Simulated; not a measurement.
# Single-point calculation of LaVSe2O (part 1 of 2)

- system: LaVSe2O (C2/m, 10 atoms in the cell)
- method: DFT PBEsol, scalar-relativistic, plane waves, PAW, spin-polarised

The structure derives from an entry of the Crystallography Open Database. Figures and captions count atoms from 1; the log counts them from 0 in places.

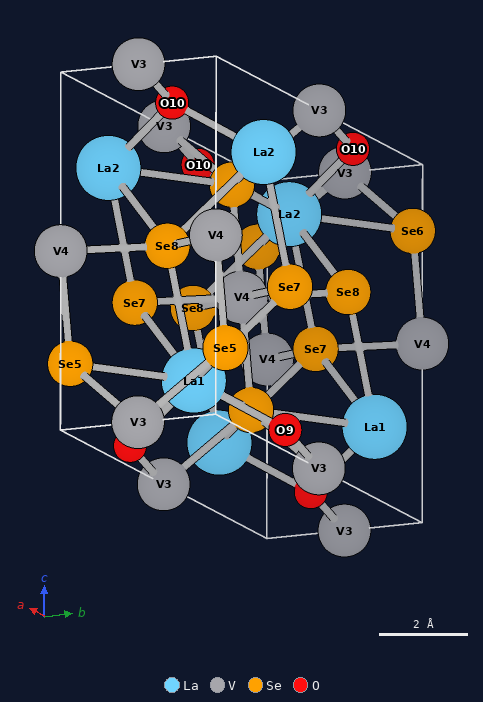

*The input geometry (ball-and-stick view of the cell 2 times as large as that of the calculation, set on its symmetry axes, seen at an oblique angle; atoms are numbered from 1 in the order of the input). An atom can appear more than once, as a periodic image.*

### Results in brief

| quantity | value |
| --- | --- |
| outcome | converged |
| space group (tolerance 0.01 Å) | C2/m (12) |
| electrons treated | 124 |
| free energy | −40925.6251 eV |
| Fermi energy | 11.594 eV |
| gap on the k-point mesh | none (metallic) |
| net moment of the cell | 4.04 μB |
| integrated absolute moment | 4.63 μB |
| pressure | −4.46 GPa |
| largest force (length of the vector) | 0.241 eV/Å |
| hardware | 8 threads of Arm Neoverse V1, 24 GiB of memory available, shared host |
| wall time | 17 s (CPU time 2.1 min) |
| peak memory | 1.4 GiB |

### Remarks

The electronic state found may not be the lowest one.

### The input
```yaml
crystal:
  lattice:
    - [5.87540559, -1.94930485, 0.0]
    - [5.87540559, 1.94930485, 0.0]
    - [-0.02832379, 0.0, 8.46427828]
  atoms:
    - { symbol: La, position: [0.23032, 0.23032, 0.19793] }
    - { symbol: La, position: [0.76968, 0.76968, 0.80207] }
    - { symbol: V, position: [0.5, 0.5, 0.0], spin: 2.0 }
    - { symbol: V, position: [0.0, 0.0, 0.5], spin: 2.0 }
    - { symbol: Se, position: [0.95307, 0.95307, 0.19944] }
    - { symbol: Se, position: [0.04693, 0.04693, 0.80056] }
    - { symbol: Se, position: [0.64068, 0.64068, 0.46483] }
    - { symbol: Se, position: [0.35932, 0.35932, 0.53517] }
    - { symbol: O, position: [0.6629, 0.6629, 0.0582] }
    - { symbol: O, position: [0.3371, 0.3371, 0.9418] }
basis:
  ecutwfc: 420
kpoints:
  mp_grid: { grid: [6, 6, 2] }
hamiltonian:
  xc: pbesol
scf:
  occupations: { method: gaussian, width: 0.1 }
  lower_state_search: "off"
output:
  forces: true
  stress: true
  eigenvalues: true
  populations: true
magnetization:
  spin_polarized: true
```

Command:
```bash
dft run input.yaml --threads 8 --pin off --max-ram 14336MiB --backend cpu --events-out ev --progress --plain --runs-dir out
```

### Log
```
La: projections on atomic orbitals take those of the free atom [Kr 4d10] 4f0 5s2 5p6 5d1 6s2, of charge +0.00 (hamiltonian.pseudopotentials.projection_atoms); the dataset's partial waves leave at most 1.9e-5 of an orbital's norm unspanned inside its sphere
Engine: dft, aarch64-unknown-linux-gnu
Pseudopotentials: kind: paw
Pseudopotential: La, paw, valence charge 11, recommended cutoff 420 eV (normal), La.paw
Pseudopotential: V, paw, valence charge 13, recommended cutoff 420 eV (normal), V.paw
Pseudopotential: Se, paw, valence charge 16, recommended cutoff 420 eV (normal), Se.paw
Pseudopotential: O, paw, valence charge 6, recommended cutoff 420 eV (normal), O.paw
Functional definition: PBEsol
  exchange = pbesol_x
  correlation = pbesol_c
Crystal: 10 atoms, lattice volume = 193.882 Å³
Basis set: ecut = 420 eV, 3805 PW (Γ), exchange–correlation on 90×90×120 points (8 copies of the dense FFT grid, shifted against one another)
Bands: 77, of which v1, the nominal top of the filled ones, is band 62 counted from 1 (61 counted from 0)
Symmetry: 4 space group operations
Space group: C2/m (ITA 12), of the structure as read, at distance tolerance 5.8e-5 Å
Magnetic group: BNS 12.58 (UNI 65), of the structure as read, at distance tolerance 5.8e-5 Å
k-points: 26 of 72
Non-local potential: La, projectors of the file, l = 0: 3, l = 1: 2, l = 2: 2, l = 3: 3
Non-local potential: V, projectors of the file, l = 0: 3, l = 1: 2, l = 2: 3, l = 3: 1
Non-local potential: Se, projectors of the file, l = 0: 2, l = 1: 2, l = 2: 3, l = 3: 1
Non-local potential: O, projectors of the file, l = 0: 2, l = 1: 2, l = 2: 1
PAW form: soft (Blöchl's): semilocal exchange-correlation on the pseudo side does not see the compensation charge
PAW frozen core: La, regenerated for the run's functional, and the local potential with it (the file was generated under x = pbe(κ = 0.804, μ = 0.2195149727645171), c = pbe(β = 0.06672455060314922))
PAW frozen core: V, regenerated for the run's functional, and the local potential with it (the file was generated under x = pbe(κ = 0.804, μ = 0.2195149727645171), c = pbe(β = 0.06672455060314922))
PAW frozen core: Se, regenerated for the run's functional, and the local potential with it (the file was generated under x = pbe(κ = 0.804, μ = 0.2195149727645171), c = pbe(β = 0.06672455060314922))
PAW frozen core: O, regenerated for the run's functional, and the local potential with it (the file was generated under x = pbe(κ = 0.804, μ = 0.2195149727645171), c = pbe(β = 0.06672455060314922))
PAW one-centre angular grid: La, 590 points (default); XC on 64 Gauss nodes
PAW one-centre angular grid: V, 590 points (default); XC on 64 Gauss nodes
PAW one-centre angular grid: Se, 590 points (default); XC on 64 Gauss nodes
PAW one-centre angular grid: O, 110 points (default); XC on 64 Gauss nodes
Initial density: superposition of atomic densities (chi_scale 0.1, normalization cell, long waves kept (reshape's long-wave potential 0.49 eV rms))
Starting moments: Σ|m| = 4 μB on 2 of 10 sites
Initial wavefunctions: pseudopotential atomic-orbital guess
Functional: x = pbesol(κ = 0.804, μ = 0.12345679012345678), c = pbesol(β = 0.046)
SCF iter   1: F=—  HF=-40932.772316 eV  |F-HF|=—  |Δ(HF+E_count)|=         —  Δρ=9.86e-2 (↑9.86e-2 ↓7.95e-2)  dr2=1.30e2  dr2_m=2.50e0  M=1.921 μB ∫|m|=2.571 μB  β_m=0.30  ethr=3.10e-3  ⟨swp⟩=4.5  Hψ=12338  notcnv=0
preconditioner: auto → Kerker (q_TF=auto, 2.532 Å⁻¹)  [metal: Δε(μ)=0.010 eV  Ē_g=8.735 eV  σ=0.100 eV  W_gap=0.06  n_scr=58 (ndim 8)  ℏωp=21.3 eV  f_vac=0.000  D(μ)=7.32/eV (n_scr^D=62)]
spin=Collinear: Kerker preconditioning applied to the charge; magnetization (m = ρ↑ − ρ↓) channel mixes plain (no charge-response kernel on spin).
SCF iter   2: F=—  HF=-40930.764094 eV  |F-HF|=—  |Δ(HF+E_count)|=    2.01e0  Δρ=1.21e-1 (↑1.21e-1 ↓5.08e-2)  dr2=8.28e1  dr2_m=3.06e0  M=2.519 μB ∫|m|=2.939 μB  β_m=0.30  ethr=3.10e-3  ⟨swp⟩=4.8  Hψ=9235  notcnv=0  defer=434
SCF iter   3: F=—  HF=-40926.813665 eV  |F-HF|=—  |Δ(HF+E_count)|=    3.95e0  Δρ=6.14e-2 (↑6.14e-2 ↓1.53e-2)  dr2=3.10e1  dr2_m=1.53e0  M=3.091 μB ∫|m|=3.412 μB  β_m=0.30  ethr=3.10e-3  ⟨swp⟩=4.4  Hψ=8810  notcnv=0  defer=437
SCF iter   4: F=—  HF=-40926.006726 eV  |F-HF|=—  |Δ(HF+E_count)|=   8.07e-1  Δρ=2.39e-2 (↑2.39e-2 ↓1.40e-2)  dr2=6.48e0  dr2_m=3.73e-1  M=3.770 μB ∫|m|=4.056 μB  β_m=0.30  ethr=3.10e-3  ⟨swp⟩=3.9  Hψ=6284  notcnv=0  defer=431
SCF iter   5: F=—  HF=-40925.867376 eV  |F-HF|=—  |Δ(HF+E_count)|=   1.39e-1  Δρ=5.80e-2 (↑5.80e-2 ↓9.62e-3)  dr2=1.24e1  dr2_m=1.38e0  M=3.943 μB ∫|m|=4.411 μB  β_m=0.30  ethr=3.10e-3  ⟨swp⟩=4.0  Hψ=7982  notcnv=0  defer=440
SCF iter   6: F=—  HF=-40925.935356 eV  |F-HF|=—  |Δ(HF+E_count)|=   6.80e-2  Δρ=5.12e-2 (↑5.12e-2 ↓7.24e-3)  dr2=1.42e1  dr2_m=1.16e0  M=3.881 μB ∫|m|=4.274 μB  β_m=0.30  ethr=3.10e-3  ⟨swp⟩=3.6  Hψ=6507  notcnv=0  defer=448
SCF iter   7: F=—  HF=-40925.640071 eV  |F-HF|=—  |Δ(HF+E_count)|=   2.95e-1  Δρ=1.77e-2 (↑1.77e-2 ↓9.70e-3)  dr2=2.48e0  dr2_m=1.36e-1  M=3.963 μB ∫|m|=4.298 μB  β_m=0.30  ethr=3.10e-3  ⟨swp⟩=2.9  Hψ=5204  notcnv=0  defer=455
SCF iter   8: F=—  HF=-40925.613363 eV  |F-HF|=—  |Δ(HF+E_count)|=   2.67e-2  Δρ=1.66e-2 (↑1.66e-2 ↓7.67e-3)  dr2=2.14e0  dr2_m=1.04e-1  M=4.003 μB ∫|m|=4.397 μB  β_m=0.30  ethr=2.00e-3  ⟨swp⟩=2.4  Hψ=4467  notcnv=0  defer=459
Mixer restart at iter 8: flushing history
spin-set hold released at iteration 8 (site moments contracting): the magnetisation degrees of freedom join the quasi-Newton model from the next iteration; the mixer history was flushed
SCF iter   9: F=—  HF=-40925.956683 eV  |F-HF|=—  |Δ(HF+E_count)|=   3.43e-1  Δρ=6.54e-2 (↑6.54e-2 ↓4.06e-3)  dr2=1.72e1  dr2_m=1.90e0  M=3.970 μB ∫|m|=4.525 μB  β_m=0.12  ethr=1.72e-3  ⟨swp⟩=3.8  Hψ=5913  notcnv=0  defer=469  recentre
SCF iter  10: F=—  HF=-40925.594410 eV  |F-HF|=—  |Δ(HF+E_count)|=   3.62e-1  Δρ=6.34e-3 (↑5.77e-3 ↓6.34e-3)  dr2=3.16e-1  dr2_m=4.09e-2  M=4.012 μB ∫|m|=4.438 μB  β_m=0.05  ethr=1.72e-3  ⟨swp⟩=3.2  Hψ=5161  notcnv=0  defer=467
SCF iter  11: F=—  HF=-40925.599081 eV  |F-HF|=—  |Δ(HF+E_count)|=   4.67e-3  Δρ=6.25e-3 (↑6.25e-3 ↓5.60e-3)  dr2=7.06e-2  dr2_m=5.48e-2  M=4.014 μB ∫|m|=4.468 μB  β_m=0.05  ethr=2.55e-4  ⟨swp⟩=1.2  Hψ=3888  notcnv=0  defer=464
SCF iter  12: F=—  HF=-40925.609422 eV  |F-HF|=—  |Δ(HF+E_count)|=   1.03e-2  Δρ=4.76e-3 (↑3.72e-3 ↓4.76e-3)  dr2=9.09e-2  dr2_m=2.67e-2  M=4.018 μB ∫|m|=4.492 μB  β_m=0.21  ethr=5.70e-5  ⟨swp⟩=1.0  Hψ=3537  notcnv=0  defer=464
SCF iter  13: F=—  HF=-40925.626137 eV  |F-HF|=—  |Δ(HF+E_count)|=   1.67e-2  Δρ=3.06e-3 (↑3.06e-3 ↓7.14e-4)  dr2=3.76e-2  dr2_m=4.42e-3  M=4.036 μB ∫|m|=4.645 μB  β_m=0.61  ethr=5.70e-5  ⟨swp⟩=2.8  Hψ=6638  notcnv=0  defer=466
SCF iter  14: F=—  HF=-40925.626437 eV  |F-HF|=—  |Δ(HF+E_count)|=   3.00e-4  Δρ=3.81e-3 (↑3.81e-3 ↓4.53e-4)  dr2=7.97e-2  dr2_m=6.37e-3  M=4.034 μB ∫|m|=4.635 μB  β_m=0.58  ethr=3.03e-5  ⟨swp⟩=1.4  Hψ=3769  notcnv=0  defer=456
SCF iter  15: F=—  HF=-40925.625736 eV  |F-HF|=—  |Δ(HF+E_count)|=   7.01e-4  Δρ=2.28e-3 (↑2.28e-3 ↓3.78e-4)  dr2=3.03e-2  dr2_m=2.17e-3  M=4.040 μB ∫|m|=4.647 μB  β_m=0.46  ethr=3.03e-5  ⟨swp⟩=1.3  Hψ=3560  notcnv=0  defer=455
SCF iter  16: F=—  HF=-40925.625303 eV  |F-HF|=—  |Δ(HF+E_count)|=   4.33e-4  Δρ=3.75e-4 (↑3.75e-4 ↓1.35e-4)  dr2=4.40e-4  dr2_m=5.88e-5  M=4.039 μB ∫|m|=4.647 μB  β_m=0.59  ethr=2.45e-5  ⟨swp⟩=1.1  Hψ=3656  notcnv=0  defer=453
SCF iter  17: F=—  HF=-40925.625295 eV  |F-HF|=—  |Δ(HF+E_count)|=   8.29e-6  Δρ=4.91e-4 (↑4.91e-4 ↓1.16e-4)  dr2=1.15e-3  dr2_m=9.17e-5  M=4.040 μB ∫|m|=4.650 μB  β_m=0.59  ethr=3.55e-7  ⟨swp⟩=2.1  Hψ=6781  notcnv=0  defer=451
SCF iter  18: F=—  HF=-40925.625270 eV  |F-HF|=—  |Δ(HF+E_count)|=   2.44e-5  Δρ=7.41e-5 (↑7.41e-5 ↓2.95e-5)  dr2=1.81e-5  dr2_m=2.56e-6  M=4.040 μB ∫|m|=4.647 μB  β_m=0.79  ethr=3.55e-7  ⟨swp⟩=2.0  Hψ=4101  notcnv=0  defer=451
SCF iter  19: F=—  HF=-40925.625095 eV  |F-HF|=—  |Δ(HF+E_count)|=   1.75e-4  Δρ=4.78e-5 (↑4.78e-5 ↓1.60e-5)  dr2=8.59e-6  dr2_m=9.95e-7  M=4.040 μB ∫|m|=4.646 μB  β_m=0.90  ethr=1.46e-8  ⟨swp⟩=2.0  Hψ=5570  notcnv=0  defer=453
SCF iter  20: F=—  HF=-40925.625096 eV  |F-HF|=—  |Δ(HF+E_count)|=   6.54e-7  Δρ=8.81e-5 (↑8.81e-5 ↓7.61e-6)  dr2=3.58e-5  dr2_m=3.14e-6  M=4.039 μB ∫|m|=4.646 μB  β_m=0.90  ethr=6.93e-9  ⟨swp⟩=2.0  Hψ=5748  notcnv=0  defer=453
SCF iter  21: F=—  HF=-40925.625096 eV  |F-HF|=—  |Δ(HF+E_count)|=   5.80e-7  Δρ=5.71e-6 (↑5.71e-6 ↓1.82e-6)  dr2=2.21e-7  dr2_m=1.16e-8  M=4.040 μB ∫|m|=4.646 μB  β_m=0.85  ethr=6.93e-9  ⟨swp⟩=1.1  Hψ=3552  notcnv=0  defer=453
SCF iter  22: F=—  HF=-40925.625096 eV  |F-HF|=—  |Δ(HF+E_count)|=   7.59e-9  Δρ=7.58e-6 (↑7.58e-6 ↓9.01e-7)  dr2=2.73e-7  dr2_m=2.41e-8  M=4.040 μB ∫|m|=4.646 μB  β_m=0.85  ethr=8.06e-11  ⟨swp⟩=12.8  Hψ=19927  notcnv=0
SCF iter  23: F=—  HF=-40925.625096 eV  |F-HF|=—  |Δ(HF+E_count)|=   1.68e-9  Δρ=8.60e-6 (↑8.60e-6 ↓5.97e-7)  dr2=3.48e-7  dr2_m=3.07e-8  M=4.040 μB ∫|m|=4.646 μB  β_m=0.63  ethr=1.78e-10  ⟨swp⟩=1.5  Hψ=3597  notcnv=0
SCF iter  24: F=-40925.625095 eV  HF=-40925.625096 eV  |F-HF|=8.85e-8  |Δ(HF+E_count)|=   4.84e-9  Δρ=4.54e-6 (↑4.54e-6 ↓2.87e-7)  dr2=9.52e-8  dr2_m=8.51e-9  M=4.040 μB ∫|m|=4.646 μB  ethr=8.06e-11  ⟨swp⟩=2.0  Hψ=10817  notcnv=0
SCF 1 converged in 24 iterations: F = -40925.625095 eV  dr2 = 9.52e-8
  greatest PAW one-centre occupation: 1.000 electrons in one spin orbital (limit 2), on the Se atom at site 5 (counted from 0), in its partial waves of l = 2
```

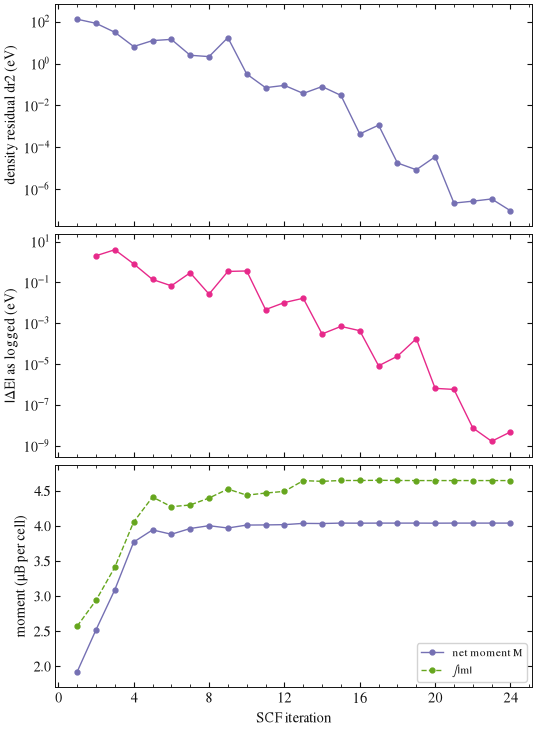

*Convergence of the self-consistent field: density residual dr2, size of the energy change and magnetic moment against the SCF iteration.*

The residual falls unevenly and jumps up by a factor of two or more 4 times on the way down. The net moment goes from 1.9 to 4.0 μB per cell.
